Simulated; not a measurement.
# Single-point calculation of CH$_{5}$OS (charge −1)

- system: CH$_{5}$OS, charge −1
- method: RKS r2SCAN-D4/def2-TZVPPD

The geometry comes from this level: PBE0-D4/def2-TZVPD.

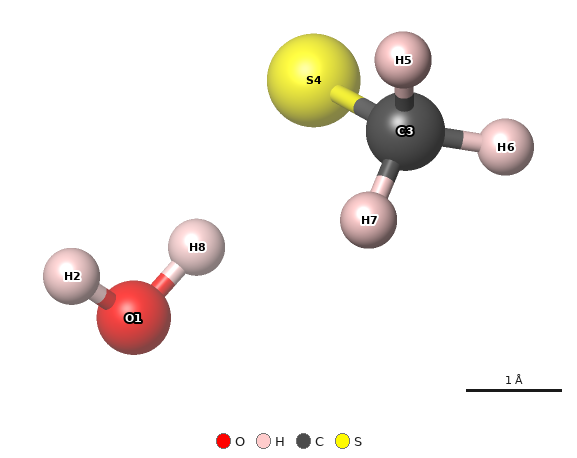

Fig. 1: The structure as given in the input (ball-and-stick view, seen at a tilt; atoms are numbered from 1 in the order of the input). Bond lengths as drawn: C–H 1.10 Å, C–S 1.82 Å and H–O 0.96 to 1.00 Å.

### Input file
```yaml
crystal:
  periodic: [false, false, false]
  atoms:
    - {symbol: O, position_ang: [0.913148, 0.569046, -2.138733]}
    - {symbol: H, position_ang: [0.167113, 1.139554, -2.336976]}
    - {symbol: C, position_ang: [-0.477018, -0.566608, 1.134712]}
    - {symbol: S, position_ang: [0.593173, 0.894896, 0.962534]}
    - {symbol: H, position_ang: [-1.445516, -0.307233, 1.578821]}
    - {symbol: H, position_ang: [-0.018154, -1.328864, 1.775588]}
    - {symbol: H, position_ang: [-0.675299, -1.033105, 0.162977]}
    - {symbol: H, position_ang: [0.942553, 0.632414, -1.138722]}
basis:
  gaussian: {orbitals: "def2-TZVPPD.json"}
total_charge: -1
hamiltonian: {xc: r2scan, dispersion: d4}
```

Machine: 4 threads of Arm Neoverse V1, 23 GiB of memory available, shared host.

Launch command:
```bash
dft run in.yaml --threads 4 --pin off --events-out ev --progress --plain --max-ram 9574MiB
```

### Output
```
Functional definition: r2SCAN
  name "r2SCAN"
  cite "Furness, Kaplan, Ning, Perdew & Sun, J. Phys. Chem. Lett. 11, 8208 (2020) doi:10.1021/acs.jpclett.0c02405"
  cite "Furness, Kaplan, Ning, Perdew & Sun, J. Phys. Chem. Lett. 11, 9248 (2020) doi:10.1021/acs.jpclett.0c03077"
  parent r2scan
  parameter k0 = 0.174
  parameter k1 = 0.065
  parameter a1 = 4.9479
  exchange = r2scan_x(k0 = k0, k1 = k1, a1 = a1)
  correlation = r2scan_c
971 factors; their error is unknown
mean field evaluation 1: about -13997.9525 eV, gradient 4.1e1 eV
mean field evaluation 2: about -13992.2298 eV, gradient 6.6e1 eV
mean field evaluation 4: about -14001.5411 eV, gradient 2.5e0 eV
mean field evaluation 8: about -14001.5538 eV, gradient 1.2e-1 eV
mean field evaluation 16: about -14001.5257 eV, gradient 1.9e-4 eV
mean field -14001.52569217 eV, -514.5465786122 hartree, gradient 4.6e-5 eV, S^2 0.000000; 0 other end points of the search recorded, 0 dependent functions left out
reference -14001.52571316 eV, -514.5465793835 hartree; 18, 18 occupied and 195, 195 virtual orbitals, 971 factors
Total energy: -14001.55534623 eV, -514.5476683789 hartree
```

### Summary

```csv
quantity,value
outcome,converged
total energy,−14001.5553 eV
mean-field energy,−14001.5257 eV
dispersion energy,−0.0296 eV
SCF solution under orbital rotations,stable
wall time,2.6 s (CPU time 9.1 s)
peak memory,0.25 GiB
```
